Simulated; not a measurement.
**CH5N (methylamine): a chain of runs**

Wanted: a geometry optimisation (singlet CH5N, revPBE0/6-311G**), then a geometry optimisation (singlet CH5N, revPBE0/6-311G**), then a band of images between two shapes (singlet CH5N, revPBE0/6-311G**), then a saddle-point search (singlet CH5N, revPBE0/6-311G**), then vibrational wavenumbers (singlet CH5N, revPBE0/6-311G**), then the energy (singlet CH5N, CCSD(T)/def2-mTZVP) of CH5N. 

Program for the calculation: unnamed code.

**The experiment to reproduce.**

NIST CCCBDB quotes, for the gas: dipole moment 1.31 D.

The results are compared with them further down.

**1. Starting point**

CH5N has 7 atoms, charge 0, and is taken as a singlet. SMILES: `CN`. Geometry: relaxed at PBE0-D4/def2-TZVP. The run starts from this shape.

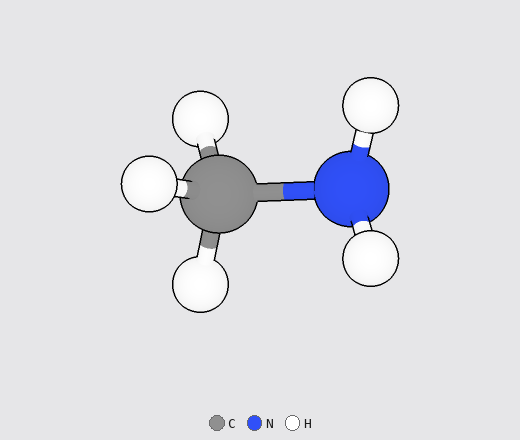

The structure, seen from a chosen angle (carbon grey, nitrogen blue, hydrogen white).

**2. A geometry optimisation at revPBE0/6-311G(d,p) (run 1)**

File input.yaml:

```yaml
crystal:
  periodic: [false, false, false]
  atoms:
    - {symbol: C, position_ang: [-0.473800, -0.138400, -0.281500]}
    - {symbol: "N", position_ang: [0.801600, 0.390900, 0.170500]}
    - {symbol: H, position_ang: [-0.984400, -0.806400, 0.427500]}
    - {symbol: H, position_ang: [-0.327200, -0.690700, -1.212500]}
    - {symbol: H, position_ang: [-1.150500, 0.689300, -0.505500]}
    - {symbol: H, position_ang: [1.448000, -0.360600, 0.373500]}
    - {symbol: H, position_ang: [0.686300, 0.915800, 1.027900]}
basis:
  gaussian: {orbitals: 6-311G_st__st_.json}
magnetization: {spin_polarized: false}
relax: {}
hamiltonian: {xc: {name: revPBE0}}
```

The basis set 6-311G** is read from a file made from the Basis Set Exchange's data (not shown).

Command:

```console
$ dft run input.yaml --threads 1 --pin off --max-ram 2610MiB --events-out events.jsonl --progress --plain --runs-dir runs
```

Output:

```text
Warning: RAYON_NUM_THREADS=1 ignored (pool sized by the plan → 1); use --threads N
The last accepted step is kept in runs//last_step.txt (removed where the run ends without a failure and the disk answers)
[... 7 lines left out ...]
513 factors; their error is unknown
[... 9 lines left out ...]
513 factors; their error is unknown
[... 6 lines left out ...]
513 factors; their error is unknown
[... 5 lines left out ...]
513 factors; their error is unknown
[... 5 lines left out ...]
513 factors; their error is unknown
[... 3 lines left out ...]
Total energy: -2607.96640811 eV, -95.8409977548 hartree
[... 7 lines left out ...]
Dipole moment:    -0.086688    -0.165244     0.221499 e Å
```

Wall time 5.1 s (1 thread of Arm Neoverse V1, shared host); peak memory 0.11 GiB.

Step by step:

```
step  energy from the first frame kept (eV)  largest force (eV/Å)
   1                                 0.0000                0.2713
   2                                -0.0016                0.1289
   3                                -0.0021                0.0324
   4                                -0.0021                0.0036
```

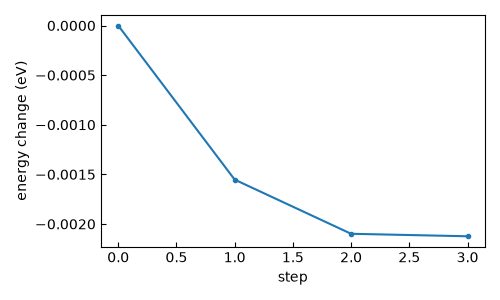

Energy along the run.

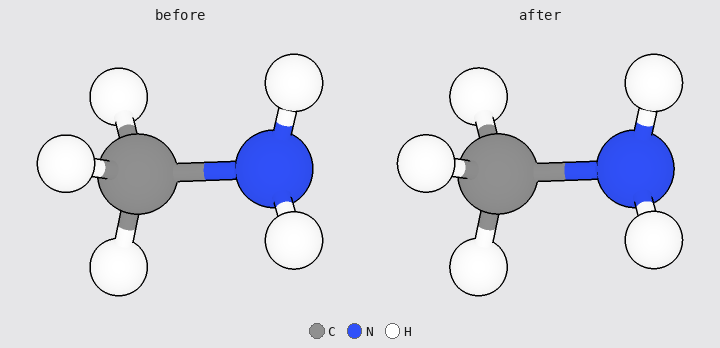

Before and after, at one scale.

After the run. Bond lengths: C1–N2 1.461 Å, C1–H3 1.103 Å, C1–H4 1.094 Å, C1–H5 1.094 Å, N2–H6 1.014 Å, N2–H7 1.014 Å. Angles: C1–N2–H6 109.8°, C1–N2–H7 109.8°, N2–C1–H3 115.6°, N2–C1–H4 109.3°, N2–C1–H5 109.3°, H6–N2–H7 106.0°, H3–C1–H4 107.7°, H3–C1–H5 107.7°, H4–C1–H5 106.8°.

**3. Rotamer: a geometry optimisation at revPBE0/6-311G(d,p) (run 2)**

File run.yaml:

```yaml
crystal:
  periodic: [false, false, false]
  atoms:
    - {symbol: C, position_ang: [-0.473800, -0.138400, -0.281500]}
    - {symbol: "N", position_ang: [0.801600, 0.390900, 0.170500]}
    - {symbol: H, position_ang: [-0.434995, -0.738297, -1.202497]}
    - {symbol: H, position_ang: [-1.168840, 0.687098, -0.451087]}
    - {symbol: H, position_ang: [-0.905964, -0.762175, 0.504200]}
    - {symbol: H, position_ang: [1.448000, -0.360600, 0.373500]}
    - {symbol: H, position_ang: [0.686300, 0.915800, 1.027900]}
basis:
  gaussian:
    orbitals: 6-311G_st__st_.json
hamiltonian:
  xc: {name: revPBE0}
relax: {}
```

The basis set 6-311G** is read from a file made from the Basis Set Exchange's data (not shown).

Command:

```console
$ dft run run.yaml --threads 1 --pin off --max-ram 2610MiB --events-out events.jsonl --progress --plain --runs-dir runs
```

Output:

```text
Warning: RAYON_NUM_THREADS=1 ignored (pool sized by the plan → 1); use --threads N
[... 8 lines left out ...]
513 factors; their error is unknown
[... 9 lines left out ...]
513 factors; their error is unknown
[... 6 lines left out ...]
513 factors; their error is unknown
[... 5 lines left out ...]
513 factors; their error is unknown
[... 6 lines left out ...]
513 factors; their error is unknown
[... 4 lines left out ...]
513 factors; their error is unknown
[... 3 lines left out ...]
Total energy: -2607.96640720 eV, -95.8409977216 hartree
[... 7 lines left out ...]
Dipole moment:    -0.079791    -0.161580     0.226893 e Å
```

Wall time 6.3 s (1 thread of Arm Neoverse V1, shared host); peak memory 0.11 GiB.

The path in brief:

```
step  energy from the first frame kept (eV)  largest force (eV/Å)
   1                                 0.0000                0.8922
   2                                -0.0651                0.1464
   3                                -0.0662                0.0449
   4                                -0.0663                0.0143
   5                                -0.0663                0.0024
```

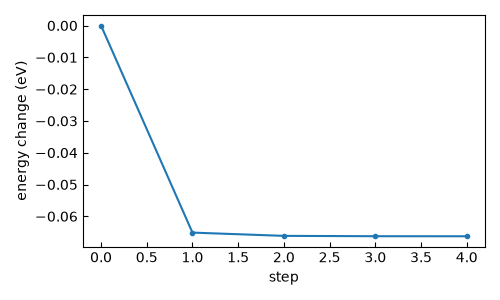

Energy along the run.

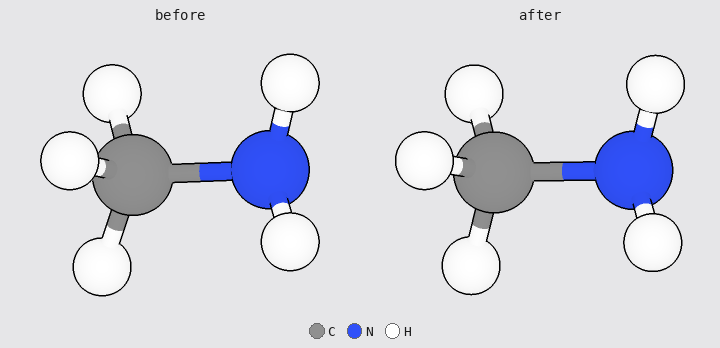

Before and after, at one scale.

After the run. Bond lengths: C1–N2 1.461 Å, C1–H3 1.094 Å, C1–H4 1.094 Å, C1–H5 1.102 Å, N2–H6 1.014 Å, N2–H7 1.014 Å. Angles: C1–N2–H6 109.8°, C1–N2–H7 109.8°, N2–C1–H3 109.3°, N2–C1–H4 109.3°, N2–C1–H5 115.6°, H6–N2–H7 106.0°, H3–C1–H4 106.8°, H3–C1–H5 107.7°, H4–C1–H5 107.7°.

**4. A band of images between two shapes at revPBE0/6-311G(d,p) (run 3)**

File in.yaml:

```yaml
crystal:
  periodic: [false, false, false]
  atoms:
    - {symbol: C, position_ang: [-0.473489, -0.138053, -0.281924]}
    - {symbol: "N", position_ang: [0.809773, 0.398854, 0.164476]}
    - {symbol: H, position_ang: [-0.984277, -0.807529, 0.429794]}
    - {symbol: H, position_ang: [-0.329249, -0.692005, -1.214442]}
    - {symbol: H, position_ang: [-1.153403, 0.689289, -0.506610]}
    - {symbol: H, position_ang: [1.445064, -0.361766, 0.378129]}
    - {symbol: H, position_ang: [0.685581, 0.911109, 1.030477]}
basis:
  gaussian: {orbitals: 6-311G_st__st_.json}
hamiltonian: {xc: {name: revPBE0}}
neb:
  images: 5
  max_iterations: 60
  optimiser: fire
  final_atoms:
    - {symbol: C, position_ang: [-0.489769, -0.141996, -0.243699]}
    - {symbol: "N", position_ang: [0.808859, 0.398381, 0.151201]}
    - {symbol: H, position_ang: [-0.378029, -0.710095, -1.172063]}
    - {symbol: H, position_ang: [-1.175041, 0.683635, -0.457682]}
    - {symbol: H, position_ang: [-0.977321, -0.799351, 0.494856]}
    - {symbol: H, position_ang: [1.449097, -0.360673, 0.355664]}
    - {symbol: H, position_ang: [0.714505, 0.924424, 1.012739]}
```

The basis set 6-311G** is read from a file made from the Basis Set Exchange's data (not shown).

Command:

```console
$ dft run in.yaml --threads 1 --pin off --max-ram 2610MiB --events-out events.jsonl --progress --plain --runs-dir runs
```

Output:

```text
Warning: RAYON_NUM_THREADS=1 ignored (pool sized by the plan → 1); use --threads N
[... 22 lines left out ...]
513 factors; their error is unknown
[... 147 lines left out ...]
513 factors; their error is unknown
[... 151 lines left out ...]
513 factors; their error is unknown
[... 150 lines left out ...]
513 factors; their error is unknown
[... 151 lines left out ...]
513 factors; their error is unknown
[... 149 lines left out ...]
513 factors; their error is unknown
[... 147 lines left out ...]
513 factors; their error is unknown
[... 149 lines left out ...]
513 factors; their error is unknown
[... 143 lines left out ...]
513 factors; their error is unknown
[... 109 lines left out ...]
513 factors; their error is unknown
[... 4 lines left out ...]
513 factors; their error is unknown
[... 5 lines left out ...]
513 factors; their error is unknown
[... 4 lines left out ...]
513 factors; their error is unknown
[... 4 lines left out ...]
513 factors; their error is unknown
[... 4 lines left out ...]
513 factors; their error is unknown
[... 12 lines left out ...]
Dipole moment:    -0.169751     0.047965     0.252539 e Å
this run last wrote the band of iteration 44 to runs//neb_band.json
```

Wall time 3.6 min (1 thread of Arm Neoverse V1, shared host); peak memory 0.1 GiB.

**5. Saddle: a transition-state search at revPBE0/6-311G(d,p) (run 4)**

File job.yaml:

```yaml
crystal:
  periodic: [false, false, false]
  atoms:
    - {symbol: C, position_ang: [-0.460310, -0.169067, -0.301049]}
    - {symbol: "N", position_ang: [0.880607, 0.199739, 0.168363]}
    - {symbol: H, position_ang: [-0.887282, -0.998785, 0.273252]}
    - {symbol: H, position_ang: [-0.427759, -0.481868, -1.351344]}
    - {symbol: H, position_ang: [-1.168310, 0.664216, -0.230721]}
    - {symbol: H, position_ang: [1.160593, -0.371659, 0.952693]}
    - {symbol: H, position_ang: [0.902461, 1.157322, 0.488706]}
basis:
  gaussian:
    orbitals: 6-311G_st__st_.json
hamiltonian:
  xc: {name: revPBE0}
saddle:
  max_steps: 60
```

The basis set 6-311G** is read from a file made from the Basis Set Exchange's data (not shown).

Command:

```console
$ dft run job.yaml --threads 1 --pin off --max-ram 2610MiB --events-out events.jsonl --progress --plain --runs-dir runs
```

Output:

```text
Warning: RAYON_NUM_THREADS=1 ignored (pool sized by the plan → 1); use --threads N
[... 44 lines left out ...]
513 factors; their error is unknown
[... 36 lines left out ...]
513 factors; their error is unknown
[... 35 lines left out ...]
513 factors; their error is unknown
[... 37 lines left out ...]
513 factors; their error is unknown
[... 37 lines left out ...]
513 factors; their error is unknown
[... 36 lines left out ...]
513 factors; their error is unknown
[... 35 lines left out ...]
513 factors; their error is unknown
[... 36 lines left out ...]
513 factors; their error is unknown
[... 4 lines left out ...]
513 factors; their error is unknown
[... 4 lines left out ...]
513 factors; their error is unknown
[... 4 lines left out ...]
513 factors; their error is unknown
[... 5 lines left out ...]
513 factors; their error is unknown
[... 4 lines left out ...]
513 factors; their error is unknown
[... 3 lines left out ...]
513 factors; their error is unknown
[... 4 lines left out ...]
Total energy: -2607.86991559 eV, -95.8374517201 hartree
[... 7 lines left out ...]
Dipole moment:    -0.173796     0.047723     0.254458 e Å
```

Wall time 45 s (1 thread of Arm Neoverse V1, shared host); peak memory 0.1 GiB.

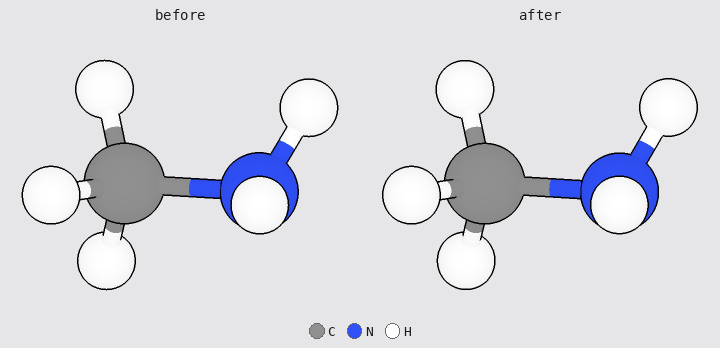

Before and after, at one scale.

After the run. Bond lengths: C1–N2 1.468 Å, C1–H3 1.096 Å, C1–H4 1.096 Å, C1–H5 1.096 Å, N2–H6 1.011 Å, N2–H7 1.011 Å. Angles: C1–N2–H6 110.6°, C1–N2–H7 110.6°, N2–C1–H3 112.2°, N2–C1–H4 110.8°, N2–C1–H5 112.2°, H6–N2–H7 106.4°, H3–C1–H4 107.2°, H3–C1–H5 106.9°, H4–C1–H5 107.2°.

**6. Saddle: the harmonic vibrations at revPBE0/6-311G(d,p) (run 5)**

File in.yaml:

```yaml
crystal:
  periodic: [false, false, false]
  atoms:
    - {symbol: C, position_ang: [-0.457654, -0.168844, -0.301829]}
    - {symbol: N, position_ang: [0.884140, 0.199650, 0.165624]}
    - {symbol: H, position_ang: [-0.883985, -0.997528, 0.274333]}
    - {symbol: H, position_ang: [-0.431556, -0.482933, -1.351941]}
    - {symbol: H, position_ang: [-1.164799, 0.664943, -0.229902]}
    - {symbol: H, position_ang: [1.156208, -0.372339, 0.953476]}
    - {symbol: H, position_ang: [0.897647, 1.156949, 0.490137]}
basis:
  gaussian: {orbitals: 6-311G_st__st_.json}
hamiltonian: {xc: {name: revPBE0}}
phonons: {amplitude: 0.005, temperatures: {t_min: 100, t_max: 600, t_step: 100}}
```

The basis set 6-311G** is read from a file made from the Basis Set Exchange's data (not shown).

Command:

```console
$ dft run in.yaml --threads 1 --pin off --max-ram 2610MiB --events-out events.jsonl --progress --plain --runs-dir runs
```

Output:

```text
Warning: RAYON_NUM_THREADS=1 ignored (pool sized by the plan → 1); use --threads N
[... 27 lines left out ...]
513 factors; their error is unknown
[... 31 lines left out ...]
513 factors; their error is unknown
[... 30 lines left out ...]
513 factors; their error is unknown
[... 30 lines left out ...]
513 factors; their error is unknown
[... 30 lines left out ...]
513 factors; their error is unknown
[... 30 lines left out ...]
513 factors; their error is unknown
[... 20 lines left out ...]
513 factors; their error is unknown
[... 4 lines left out ...]
513 factors; their error is unknown
[... 4 lines left out ...]
513 factors; their error is unknown
[... 5 lines left out ...]
513 factors; their error is unknown
[... 4 lines left out ...]
513 factors; their error is unknown
[... 4 lines left out ...]
513 factors; their error is unknown
[... 12 lines left out ...]
Dipole moment:    -0.173797     0.047722     0.254457 e Å
Vibrations: -327.13 829.20 997.57 1074.45 1163.36 1333.97 1463.19 1493.84 1524.85 1676.35 3023.35 3074.47 3095.53 3564.52 3644.57 cm⁻¹, zero-point energy 1.733252 eV
```

Run time: 29 s. Hardware: 1 thread of Arm Neoverse V1, shared host; peak memory 0.1 GiB.

**7. Saddle: the energy at CCSD(T)/def2-mTZVP (run 6)**

File run.yaml:

```yaml
crystal:
  periodic: [false, false, false]
  atoms:
    - {symbol: C, position_ang: [-0.457654, -0.168844, -0.301829]}
    - {symbol: N, position_ang: [0.884140, 0.199650, 0.165624]}
    - {symbol: H, position_ang: [-0.883985, -0.997528, 0.274333]}
    - {symbol: H, position_ang: [-0.431556, -0.482933, -1.351941]}
    - {symbol: H, position_ang: [-1.164799, 0.664943, -0.229902]}
    - {symbol: H, position_ang: [1.156208, -0.372339, 0.953476]}
    - {symbol: H, position_ang: [0.897647, 1.156949, 0.490137]}
basis:
  gaussian: {orbitals: def2-mTZVP}
correlation: {method: ccsd_t}
scf: {omitted_lower_state_checks: [cluster_reference]}
```

Command:

```console
$ dft run run.yaml --threads 1 --pin off --max-ram 2610MiB --events-out events.jsonl --progress --plain --runs-dir runs
```

Output (excerpt; [...] marks lines left out):

```text
Warning: RAYON_NUM_THREADS=1 ignored (pool sized by the plan → 1); use --threads N
Functional definition: HF
  name "HF"
[...]
515 factors; integrals over basis functions are off by at most 1.1e-3 eV
[...]
mean field -2591.50546011 eV, -95.2360690735 hartree, gradient 2.7e-6 eV, S^2 0.000000; 0 other end points of the search recorded, 0 dependent functions left out
2 core orbitals not correlated: weight in the atoms' cores, before any rotation towards them, 1.000 or more for the frozen orbitals, at most 0.000 for the correlated occupied ones
reference -2591.50546011 eV, -95.2360690735 hartree; 7, 7 occupied and 44, 44 virtual orbitals, 515 factors
second order -8.52353029 eV of doubles, -0.00000000 eV of singles
cycle   1  -8.94119156 eV  change   -4.2e-1 eV  update   6.0e-2
[...]
cycle   9  -9.24618429 eV  change    8.4e-6 eV  update   6.6e-6
perturbative correction -0.25319350 eV, -0.0093046894 hartree
Total energy: -2601.00483789 eV, -95.5851647680 hartree
Checks for a lower state left out: cluster_reference
```

It took 0.68 s on 1 thread of Arm Neoverse V1, shared host; peak memory 0.12 GiB.

**8. What came out**

```
                                                  quantity                  value
          run 1, revPBE0/6-311G**: total energy at the end           -95.84100 Eh
                    run 1, revPBE0/6-311G**: dipole moment                 1.39 D
                          rotamer: total energy at the end           -95.84100 Eh
                                    rotamer: dipole moment                 1.39 D
                     run 3, revPBE0/6-311G**: total energy           -95.83744 Eh
                    run 3, revPBE0/6-311G**: dipole moment                 1.48 D
                    saddle, run 4: total energy at the end           -95.83745 Eh
                              saddle, run 4: dipole moment                 1.50 D
                               saddle, run 5: total energy           -95.83745 Eh
                              saddle, run 5: dipole moment                 1.50 D
                   saddle, run 5: largest force on an atom             0.000 eV/Å
                 saddle, run 5: lowest harmonic wavenumber  327i cm⁻¹ (imaginary)
                saddle, run 5: highest harmonic wavenumber              3645 cm⁻¹
                               saddle, run 6: total energy           -95.58516 Eh
saddle, run 6: correlation energy (2 core orbitals frozen)             -349.1 mEh
                             saddle, run 6: (T) correction              -9.30 mEh
                              saddle, run 6: T1 diagnostic                  0.009
```

What this shows: The optimisation (run 1, revPBE0/6-311G**) took 3 steps and changed the energy by -0.002 eV. At revPBE0/6-311G**: Experiment gives 1.31 D for the dipole moment (NIST CCCBDB), so the computed value is 0.08 D (6 %) too high. The optimisation (rotamer) took 4 steps and changed the energy by -0.066 eV. Mulliken charges (saddle, run 4) run from -0.50 on N2 to +0.20 on H6. 1 mode is imaginary (lowest 327i cm⁻¹): a first-order saddle point, unless the integration grid spoils the Hessian. Mulliken charges (saddle, run 5) run from -0.50 on N2 to +0.20 on H6; they depend strongly on the basis.
